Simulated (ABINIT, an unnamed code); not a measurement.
## InP (F-43m): G0W0 on several meshes in ABINIT

How does the mesh move the gap of InP (F-43m)?

Method: PBE and many-body steps on it, plane waves, in ABINIT 10.8.3.

The database entry behind the starting cell differs from later determinations by our own check (0.1 to 0.3 % short, probably kX units), so it need not match the best structure at ambient conditions.

## (1) Starting point

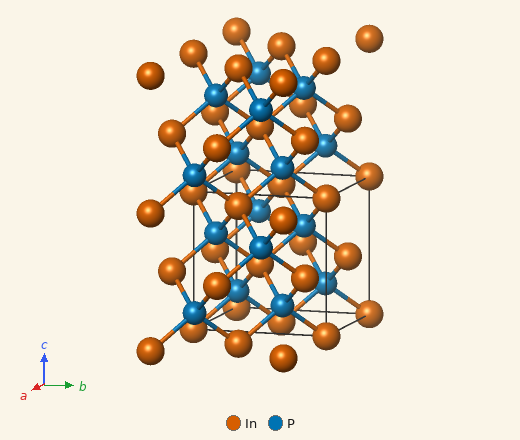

The starting structure, seen slightly off an axis (indium orange, phosphorus blue). 2×1×2 cells are drawn. This picture shows the conventional cell, with its axes. Bonds to atoms that aren't drawn are left out. Some periodic images of atoms are drawn too.

As a file:

```cif
data_structure
_symmetry_space_group_name_H-M 'P 1'
_symmetry_Int_Tables_number 1
_cell_length_a 4.1444
_cell_length_b 4.1444
_cell_length_c 4.1444
_cell_angle_alpha 60.000
_cell_angle_beta 60.000
_cell_angle_gamma 60.000
_cell_volume 50.33
loop_
_atom_site_label
_atom_site_type_symbol
_atom_site_fract_x
_atom_site_fract_y
_atom_site_fract_z
_atom_site_occupancy
In1 In 0.00000 0.00000 0.00000 1
P2 P 0.25000 0.25000 0.25000 1
```

The cell and positions come from the Crystallography Open Database and are kept as given unless a step says otherwise.

## (2) Empty states on the mesh, 6×6×6 mesh, 472 bands

This step: ABINIT 10.8.3; DFT, PBE, plane waves, norm-conserving pseudopotentials.

The sums over transitions need many empty states on a uniform mesh; this step solves for them.

File run.abi:

```
acell 3*1.0 Angstrom
rprim 
  -0.000000000000 2.930500000000 2.930500000000
  2.930500000000 -0.000000000000 2.930500000000
  2.930500000000 2.930500000000 -0.000000000000
ntypat 2
znucl 49 15
natom 2
typat 1 2
xred 
  0.000000000000 0.000000000000 0.000000000000
  0.250000000000 0.250000000000 0.250000000000
pp_dirpath "pseudos"
pseudos "In.upf, P.upf"
ecut 33
ngkpt 6 6 6
nshiftk 1
shiftk 0 0 0
kptopt 1
chksymbreak 0
irdden 1
istwfk *1
nband 472
prtvol 0
optdriver 6
gwr_task "HDIAGO"
paral_kgb 0
occopt 1
indata_prefix "in"
outdata_prefix "out"
tmpdata_prefix "tmp"
```

Command:

```
OMP_NUM_THREADS=1 mpirun -n 4 abinit run.abi > log
```

The log of the run:

```text
.Version 10.8.3 of ABINIT. v10.8.2 released Aug 2026.

 Symmetries : space group F-4 3 m (#216); Bravais cF (face-center cubic)
[... echo of the input left out ...]
== DATASET  1 ==================================================================
-   mpi_nproc: 4, omp_nthreads: 1 (-1 if OMP is not activated)

--- !DatasetInfo
iteration_state: {dtset: 1, }
dimensions: {natom: 2, nkpt: 16, mband: 472, nsppol: 1, nspinor: 1, nspden: 1, mpw: 3119, }
cutoff_energies: {ecut:  33.0, pawecutdg:  -1.0, }
[...]
Direct band gap semiconductor
 Fundamental gap:     0.709 (eV)
   VBM:     4.964 (eV) at k: [ 0.0000E+00,  0.0000E+00,  0.0000E+00]
   CBM:     5.673 (eV) at k: [ 0.0000E+00,  0.0000E+00,  0.0000E+00]
 Direct gap:         0.709 (eV) at k: [ 0.0000E+00,  0.0000E+00,  0.0000E+00]

== END DATASET(S) ==============================================================
================================================================================

 -outvars: echo values of variables after computation  --------
           etotal      0.0000000000E+00
            nband         472
             nkpt          16
          spgroup         216
 [... the other variables as echoed above ...]

 Calculation completed.
```

Elapsed: 1.8 min, on 4 MPI ranks of Arm Neoverse V1, shared host; peak memory 2.4 GiB.

Numbers from this step:

```yaml
gap: 0.7091 eV
k_of_the_valence_top: 0, 0, 0
k_of_the_conduction_bottom: 0, 0, 0
least_direct_gap: 0.7091 eV
k_points_computed: 16
lowest_point_of_the_top_converged_band_above_the_valence_top: 236.3256 eV
```

On this mesh the gap is 0.709 eV.

The density comes from a self-consistent run that is not shown.

## (3) Screening, 6×6×6 mesh, 197 bands, screening to 212.2 eV

The RPA dielectric matrix is built and inverted for each q.

This step: RPA screening on PBE, plane waves, norm-conserving pseudopotentials.

Changes to run.abi since step 2:

```diff
@@ -20,10 +20,11 @@
 chksymbreak 0
-irdden 1
 istwfk *1
-nband 472
-prtvol 0
-optdriver 6
-gwr_task "HDIAGO"
-paral_kgb 0
 occopt 1
+irdwfk 1
+optdriver 3
+nband 197
+ecuteps 7.8
+inclvkb 2
+awtr 1
+symchi 1
 indata_prefix "in"
```

The log of the run:

```text
.Version 10.8.3 of ABINIT. v10.8.2 released Aug 2026.

 Symmetries : space group F-4 3 m (#216); Bravais cF (face-center cubic)
[... echo of the input left out ...]
== DATASET  1 ==================================================================
-   mpi_nproc: 4, omp_nthreads: 1 (-1 if OMP is not activated)

--- !DatasetInfo
iteration_state: {dtset: 1, }
dimensions: {natom: 2, nkpt: 16, mband: 197, nsppol: 1, nspinor: 1, nspden: 1, mpw: 3119, }
cutoff_energies: {ecut:  33.0, pawecutdg:  -1.0, }
electrons: {nelect:   2.60000000E+01, charge:   0.00000000E+00, occopt:   1.00000000E+00, tsmear:   1.00000000E-02, }

 SCREENING: Calculation of the susceptibility and dielectric matrices

 Based on a program developped by R.W. Godby, V. Olevano, G. Onida, and L. Reining.
 Incorporated in ABINIT by V. Olevano, G.-M. Rignanese, and M. Torrent.
.Using double precision arithmetic ; gwpc =  8

[... cell and pseudopotentials left out ...]
--------------------------------------------------------------------------------

 ==== K-mesh for the wavefunctions ====
 Number of points in the irreducible wedge :    16
[... list of points left out ...]
 Together with 24 symmetry operations and time-reversal symmetry
 yields   216 points in the full Brillouin Zone.

 ==== Q-mesh for the screening function ====
 Number of points in the irreducible wedge :    16
[... list of points left out ...]
 Together with 24 symmetry operations and time-reversal symmetry
 yields   216 points in the full Brillouin Zone.

 setmesh: FFT mesh size selected  =    30x   30x   30
          total number of points  =        27000

 vcoul_init : cutoff-mode = AUXILIARY_FUNCTION
 q-points for optical limit:   1
     1)      0.000010    0.000020    0.000030

- screening: taking advantage of time-reversal symmetry
- Maximum band index for partially occupied states nbvw = 13
- Remaining bands to be divided among processors   nbcw = 184
- Number of bands treated by each node ~46

 Number of electrons calculated from density =   26.0000; Expected =   26.0000
 average of density, n =  0.076546
 r_s =    1.4610
 omega_plasma =   26.6880 [eV]

 calculating chi0 at frequencies [eV] :
  1    0.000000E+00    0.000000E+00
  2    0.000000E+00    2.668802E+01

--------------------------------------------------------------------------------
  q-point number  1        q = ( 0.000000, 0.000000, 0.000000) [r.l.u.]
--------------------------------------------------------------------------------
[... chi0 elements left out ...]
 For q-point:  0.000010 0.000020 0.000030
  dielectric constant =  20.3378
  dielectric constant without local fields =  21.5732

  Average fulfillment of the sum rule on Im[epsilon] for q-point    1 :     79.49  [%]
[... wings left out ...]
  q-point number  2        q = ( 0.166667, 0.000000, 0.000000) [r.l.u.]
--------------------------------------------------------------------------------
[... chi0 elements left out ...]
  Average fulfillment of the sum rule on Im[epsilon] for q-point    2 :     90.91  [%]

 [... 14 further q-points ...]
```

The job ended after 9.2 min (4 MPI ranks; peak memory 2.2 GiB).

This step gave:

* ε∞ with local fields, on this mesh, along the program's q direction: 20.34
* the same without local fields: 21.57
* plasma frequency: 26.69 eV
* plane waves in the screening matrix: 339

Local fields lower ε∞ by 6 %.

## (4) 6×6×6

The self-energy is evaluated for the states that the input lists, and the levels follow from it, in one-shot runs by the linearised quasiparticle equation.

This step: G0W0 on PBE, plane waves, norm-conserving pseudopotentials.

Changes to run.abi since step 3:

```diff
@@ -23,8 +23,15 @@
 irdwfk 1
-optdriver 3
+optdriver 4
 nband 197
+gwcalctyp 0
+ecutsigx 33
+symsigma 1
+nkptgw 1
+kptgw 
+  0.0000000000 0.0000000000 0.0000000000
+bdgw 
+  11 17
 ecuteps 7.8
-inclvkb 2
-awtr 1
-symchi 1
+irdscr 1
+ppmodel 1
 indata_prefix "in"
```

The log of the run:

```text
.Version 10.8.3 of ABINIT. v10.8.2 released Aug 2026.

 Symmetries : space group F-4 3 m (#216); Bravais cF (face-center cubic)
[... echo of the input left out ...]
== DATASET  1 ==================================================================
-   mpi_nproc: 4, omp_nthreads: 1 (-1 if OMP is not activated)

--- !DatasetInfo
iteration_state: {dtset: 1, }
dimensions: {natom: 2, nkpt: 16, mband: 197, nsppol: 1, nspinor: 1, nspden: 1, mpw: 3119, }
cutoff_energies: {ecut:  33.0, pawecutdg:  -1.0, }
electrons: {nelect:   2.60000000E+01, charge:   0.00000000E+00, occopt:   1.00000000E+00, tsmear:   1.00000000E-02, }

 SIGMA: Calculation of the GW corrections

 Based on a program developped by R.W. Godby, V. Olevano, G. Onida, and L. Reining.
 Incorporated in ABINIT by V. Olevano, G.-M. Rignanese, and M. Torrent.
.Using double precision arithmetic ; gwpc =  8

[... cell and pseudopotentials left out ...]
--------------------------------------------------------------------------------

 ==== K-mesh for the wavefunctions ====
 Number of points in the irreducible wedge :    16
[... list of points left out ...]
 Together with 24 symmetry operations and time-reversal symmetry
 yields   216 points in the full Brillouin Zone.

 ==== Q-mesh for screening function ====
 Number of points in the irreducible wedge :    16
[... list of points left out ...]
 Together with 24 symmetry operations and time-reversal symmetry
 yields   216 points in the full Brillouin Zone.

 vcoul_init : cutoff-mode = AUXILIARY_FUNCTION
 q-points for optical limit:   1
     1)      0.000010    0.000020    0.000030
 setmesh: FFT mesh size selected  =    45x   45x   45
          total number of points  =        91125

 Number of electrons calculated from density =   26.0000; Expected =   26.0000
 average of density, n =  0.076546
 r_s =    1.4610
 omega_plasma =   26.6880 [eV]

 === KS Band Gaps ===
  >>>> For spin  1
   Minimum direct gap =   0.7091 [eV], located at k-point      :   0.0000  0.0000  0.0000
   Fundamental gap    =   0.7091 [eV], Top of valence bands at :   0.0000  0.0000  0.0000
                                       Bottom of conduction at :   0.0000  0.0000  0.0000
 SIGMA fundamental parameters:
 PLASMON POLE MODEL  1
 number of plane-waves for SigmaX                 3119
 number of plane-waves for SigmaC and W            339
 number of plane-waves for wavefunctions          3119
 number of bands                                   197
 number of independent spin polarizations            1
 number of spinorial components                      1
 number of k-points in IBZ                          16
 number of q-points in IBZ                          16
 number of symmetry operations                      24
 number of k-points in BZ                          216
 number of q-points in BZ                          216
 number of frequencies for dSigma/dE                 9
 frequency step for dSigma/dE [eV]                0.25
 number of omega for Sigma on real axis              0
 max omega for Sigma on real axis  [eV]           0.00
 zcut for avoiding poles [eV]                     0.10

 EPSILON^-1 parameters (SCR file):
 dimension of the eps^-1 matrix on file            339
 dimension of the eps^-1 matrix used               339
 number of plane-waves for wavefunctions          3119
 number of bands                                   197
 number of q-points in IBZ                          16
 number of frequencies                               2
 number of real frequencies                          1
 number of imag frequencies                          1

 matrix elements of self-energy operator (all in [eV])

 Perturbative Calculation

--- !SelfEnergy_ee
iteration_state: {dtset: 1, }
kpoint     : [   0.000,    0.000,    0.000, ]
spin       : 1
KS_gap     :    0.709
QP_gap     :    1.392
Delta_QP_KS:    0.683
data: !SigmaeeData |
     Band     E0 <VxcDFT>   SigX SigC(E0)      Z dSigC/dE  Sig(E)    E-E0       E
       11   4.964 -12.907 -14.640   0.822   0.776  -0.289 -13.614  -0.707   4.257
       12   4.964 -12.907 -14.640   0.822   0.776  -0.289 -13.614  -0.707   4.257
       13   4.964 -12.907 -14.640   0.822   0.776  -0.289 -13.614  -0.707   4.257
       14   5.673 -11.734  -8.075  -3.690   0.792  -0.263 -11.759  -0.024   5.649
       15   9.052 -10.798  -6.406  -4.268   0.795  -0.258 -10.700   0.099   9.150
       16   9.052 -10.798  -6.406  -4.268   0.795  -0.258 -10.700   0.099   9.150
       17   9.052 -10.798  -6.406  -4.268   0.795  -0.258 -10.700   0.099   9.150

== END DATASET(S) ==============================================================
================================================================================

 -outvars: echo values of variables after computation  --------
           etotal      0.0000000000E+00
            nband         197
             nkpt          16
          spgroup         216
 [... the other variables as echoed above ...]

 Calculation completed.
```

The job ended after 34 s (4 MPI ranks; peak memory 2.2 GiB; 2.3 min of CPU time).

This step gave:

- G0W0 gap on the points computed: 1.392 eV
- starting gap on the mesh: 0.7091 eV
- k of the valence top: 0, 0, 0
- k of the conduction bottom: 0, 0, 0
- Z at the valence top: 0.776
- Z at the conduction bottom: 0.792
- least direct G0W0 gap on the computed points: 1.392 eV

The gap on the mesh goes from 0.71 eV to 1.39 eV, a correction of +0.68 eV.

## (5) Empty states on the mesh, 4×4×4 mesh, 205 bands

This step: DFT, PBE, plane waves, norm-conserving pseudopotentials.

Changes to run.abi since step 4:

```diff
@@ -15,3 +15,3 @@
 ecut 33
-ngkpt 6 6 6
+ngkpt 4 4 4
 nshiftk 1
@@ -20,18 +20,10 @@
 chksymbreak 0
+irdden 1
 istwfk *1
+nband 205
+prtvol 0
+optdriver 6
+gwr_task "HDIAGO"
+paral_kgb 0
 occopt 1
-irdwfk 1
-optdriver 4
-nband 197
-gwcalctyp 0
-ecutsigx 33
-symsigma 1
-nkptgw 1
-kptgw 
-  0.0000000000 0.0000000000 0.0000000000
-bdgw 
-  11 17
-ecuteps 7.8
-irdscr 1
-ppmodel 1
 indata_prefix "in"
```

The log of the run:

```text
[banner, memory and clock lines left out]
.Version 10.8.3 of ABINIT. v10.8.2 released Aug 2026.

 Symmetries : space group F-4 3 m (#216); Bravais cF (face-center cubic)
[... echo of the input left out ...]
== DATASET  1 ==================================================================
-   mpi_nproc: 4, omp_nthreads: 1 (-1 if OMP is not activated)

--- !DatasetInfo
iteration_state: {dtset: 1, }
dimensions: {natom: 2, nkpt: 8, mband: 205, nsppol: 1, nspinor: 1, nspden: 1, mpw: 3119, }
cutoff_energies: {ecut:  33.0, pawecutdg:  -1.0, }
[...]
Integrated=    2.6000E+01

 === KS gaps after direct diagonalization ===
 Direct band gap semiconductor
 Fundamental gap:     0.709 (eV)
   VBM:     4.964 (eV) at k: [ 0.0000E+00,  0.0000E+00,  0.0000E+00]
   CBM:     5.673 (eV) at k: [ 0.0000E+00,  0.0000E+00,  0.0000E+00]
 Direct gap:         0.709 (eV) at k: [ 0.0000E+00,  0.0000E+00,  0.0000E+00]

== END DATASET(S) ==============================================================

 -outvars: echo values of variables after computation  --------
           etotal      0.0000000000E+00
            nband         205
             nkpt           8
          spgroup         216
 [... the other variables as echoed above ...]

 Calculation completed.
```

Elapsed: 52 s, on 4 MPI ranks; peak memory 2.3 GiB; 3.4 min of CPU time.

This step gave:

```
gap                                                           : 0.7091 eV
k of the valence top                                          : 0, 0, 0
k of the conduction bottom                                    : 0, 0, 0
least direct gap                                              : 0.7091 eV
k points computed                                             : 8
lowest point of the top converged band, above the valence top : 124.0957 eV
```

On this mesh the gap is 0.709 eV.

[end of part 1 of 2]

[Paths, hosts, dates, memory and timing lines, banners, echoed tables and standing remarks are left out of the program output.]

[Logs are printed without paths, hosts, clocks, repeated set-up lines and the standing remarks that a program may print on its own settings, such as how far it seeks lower states.]

[Runs of the session that timed out or met a known fault of the program may be left out.]

[Hosts, paths, dates, database ids (printed as entryN), source tags and the programs' standing remarks are cut or masked in the printed files.]

[G0W0 gaps are taken among the corrected bands and points alone; a level outside them can change the order at an edge.]

[Where the unnamed code stands beside ABINIT at settings called matched, ABINIT's density can come from a denser mesh and the files from another edition; pairs whose starting gaps differed by over 0.03 eV were left out, so agreement reads better than it is.]
